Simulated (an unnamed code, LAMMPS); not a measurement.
# A vacancy of Y at several sites of amorphous 64SiO2-25Y2O3-11Al2O3 (mol %) (164 atoms): runs compared

Aim: make a vacancy of Y at several sites of amorphous 64SiO2-25Y2O3-11Al2O3 (mol %) (164 atoms), relax each, and compare their energies.

Computed with the unnamed code: Kohn-Sham DFT, LDA, PAW (set soft_1), plane waves.

## Step 1: The cell as built

The cell holds 164 atoms: 28 Si, 22 Y, 10 Al and 104 O. Cell: a = 13.034 Å, b = 13.034 Å, c = 13.034 Å, α = 90.0°, β = 90.0°, γ = 90.0°. 164 atoms (28 Si, 22 Er, 10 Al, 104 O) placed at random at 4.5 g/cm³, melted at 5000 K for 10 ps at fixed volume with the Morse and Coulomb pair potential with partial charges (Pedone, Malavasi, Menziani, Cormack and Segre, J. Phys. Chem. B 110, 11780 (2006)). Quenched from 5000 K to 300 K at 1000 K/ps and fixed volume, held 10 ps at zero pressure, then minimised at fixed cell. Then Er was replaced by Y and the cell scaled by 1.01 (the potential has no terms for the new elements, so the cell is a start for a DFT relaxation).

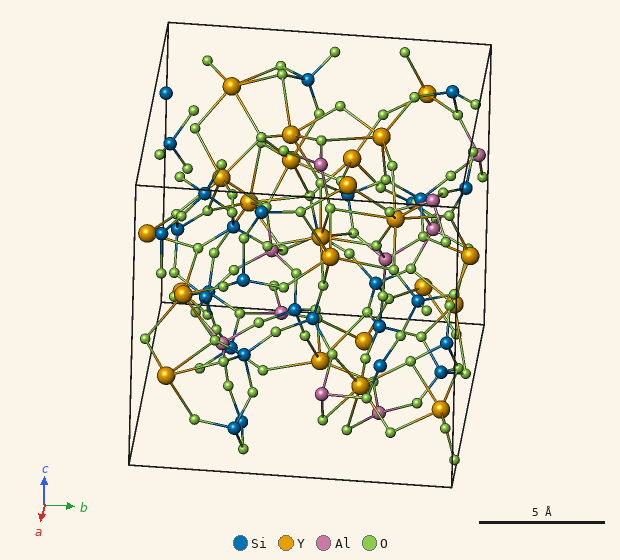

The cell as built. Bonds to atoms that aren't drawn are left out. Some periodic images of atoms are drawn too.

Limits known from the start: The quench rate of 1000 K/ps is many orders above laboratory rates, so the cell is likely richer in defects and strain than a real sample. The network of bonds at the start is that of the classical potential that made the cell, and needn't be the one that DFT or experiment would give. Only the Γ point is sampled, in a cell whose shortest periodic width is 13 Å.

## Step 2: The reference run

The reference is a single point at the end of the relaxation.

Every defect cell starts from the geometry of this run and is relaxed in the fixed cell.

Its input, with most atom lines left out:

```yaml
crystal:
  lattice:
    - [13.03386, 0.0, 0.0]
    - [0.0, 13.03386, 0.0]
    - [0.0, 0.0, 13.03386]
  atoms:
    - { symbol: Si, position: [0.73954, 0.1847, 0.82976] }
    - { symbol: Si, position: [0.96734, 0.31297, 0.12604] }
    - { symbol: Si, position: [0.42497, 0.02666, 0.99766] }
    - { symbol: Si, position: [0.9493, 0.0703, 0.79439] }
    - { symbol: Si, position: [0.62405, 0.2523, 0.65001] }
    - { symbol: Si, position: [0.14003, 0.45799, 0.90705] }
    - { symbol: Si, position: [0.97781, 0.35359, 0.682] }
    [... atom lines 8 to 164 left out ...]
kpoints:
  mp_grid: { grid: [1, 1, 1] }
hamiltonian:
  xc: lda
  pseudopotentials: { kind: paw, paw: { folder: soft_1 }, xc_functional: pbe }
scf:
  occupations: { method: fermi_dirac, width: 0.05 }
output:
  forces: true
  stress: true
  populations: intrinsic
  dos:
    method: { smearing: { sigma: 0.08 } }
    de: 0.1
    projected: { site_lists: { Al: [Al], O: [O], Si: [Si], "Y": ["Y"] } }
  eigenvalues: true
  write_density: true
  write_potential: true
  volumetric_format: npy
```

* free energy per atom: -991.2230 eV/atom
* r.m.s. force component: 0.01055 eV/Å
* pressure: -4.968 GPa

Filled and empty levels are parted by 3.75 eV (at Γ alone); a local or semilocal functional tends to put such gaps too low. In a disordered cell it changes from sample to sample, and tail or defect levels can set it.

## Step 3: The runs

Each row is one run, on 4 threads of Arm Neoverse V1, shared host. The free energy is the program's total, comparable only between runs with the same functional, potentials and atoms.

```csv
run,atoms,outcome,"ionic steps, all passes",free energy (eV),time,host memory (GiB)
Single point at the start,164,converged,-,-162553.401,62 s,3.5
Relaxation,164,converged,23,-162560.565,14 min,3.5
Single point at the relaxed geometry,164,converged,-,-162560.565,1.8 min,3.6
"Vacancy of Y, site Y45",163,converged,15,-158802.323,39 min,6.3
"Vacancy of Y, site Y49",163,cut at the time limit,20,-158802.465,55 min,6.3
"Vacancy of Y, site Y29",163,cut at the time limit,7,-158800.654,27 min,6.3
```

The surroundings of site Y49, the cheapest one, where its relaxation stopped: 10 atoms, nearest first, with positions taken from that point. Atoms keep their numbers of the cell before the removal, where the removed atom was number 49.

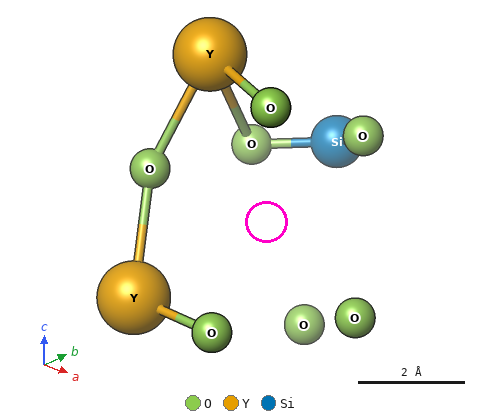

The atoms of the table, within 3.4 Å (arrows a, b, c point along x, y, z); some may hide others. A ring marks the centre wherever it is empty.

```csv
atom,x,y,z,distance (Å),bonds
O88,1.86,0.49,-1.59,2.50,2
O160,-2.21,-0.91,0.73,2.50,3
O140,0.44,-1.96,-1.56,2.54,3
O123,0.47,2.16,1.26,2.55,2
O127,-2.05,1.72,0.48,2.72,3
O87,-0.10,1.14,-2.50,2.74,2
O161,0.59,-0.50,2.69,2.80,3
Y31,-1.64,-1.95,-1.45,2.93,6
Si13,-0.83,2.79,0.57,2.96,4
Y42,-1.65,0.16,2.93,3.37,6
```

The column of bonds counts only the pairs O-Si within 2.16 Å, O-Y within 3.00 Å, O-Al within 2.33 Å; other neighbours, such as metal atoms beside each other in a compound, aren't counted, and periodic images can show an atom twice.

## Step 4: The sites compared

All these cells hold the same atoms, so their energies can be compared with no chemical potential.

```csv
site,neighbours,mean distance (Å),atoms within 6 Å,energy over the best site (eV),before relaxation (eV),gain on relaxing (eV),moment (μB)
Y49 *,O7,2.40,62,0.00,0.99,3.21,-
Y45,O5,2.26,67,0.14,0.00,2.08,3.0
Y29 *,O6,2.32,67,1.81,1.12,1.53,-
```

* The relaxation didn't finish, so this cell's energy would fall further, and differences against it can move either way. Neighbours are those of the relaxed host within 3.00 Å (O-Y); other pairs aren't counted.

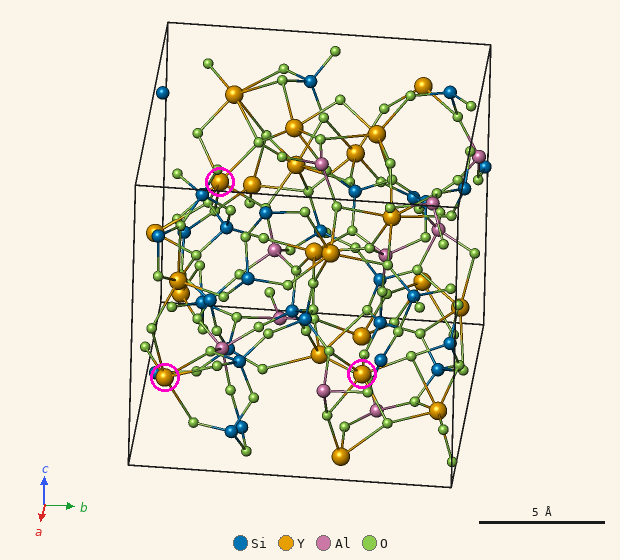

The relaxed cell with the tried sites ringed. Bonds to atoms that aren't drawn are left out. Some periodic images of atoms are drawn too.

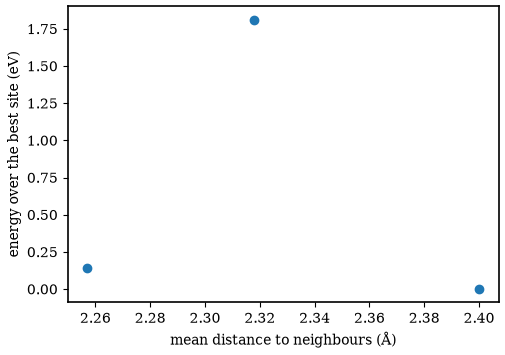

Site energy against the site's surroundings.

## Step 5: What came out

The cheapest site is Y49 (7 neighbours, O7, relaxation unfinished); the dearest, Y29 (6 neighbours, O6, relaxation unfinished), costs 1.8 eV more. By coordination the energies over the best site are 0.14 eV with 5 neighbours, 1.81 eV with 6 neighbours and 0.00 eV with 7 neighbours. Relaxation changes the order: the best site before relaxing was Y45.

Caveats: Defects are neutral and interact with their images. The reference ran with fermi-dirac smearing of 0.05 eV, but 3 of the 3 defect cells with fermi-dirac smearing of 0.025 eV, spin polarised. In a disordered cell the relaxation can also rearrange atoms far from the site. In the spin-polarised runs the search for a state of lower energy was switched off. Only 3 of the 22 Y sites were tried; unless symmetry makes the others alike to these, a cheaper one may exist. A local or local or semilocal functional tends to spread out the unpaired spin of such defects. The pressure of -5.0 GPa means that a free cell would contract at this level.

The DFT runs together took 2.3 h of wall time.

[Logs are printed without paths, hosts, clocks, repeated set-up lines and the standing remarks that a program may print on its own settings, such as how far it seeks lower states.]

[Hosts, paths, dates, database ids (printed as entryN), source tags and the programs' standing remarks are cut or masked in the printed files.]
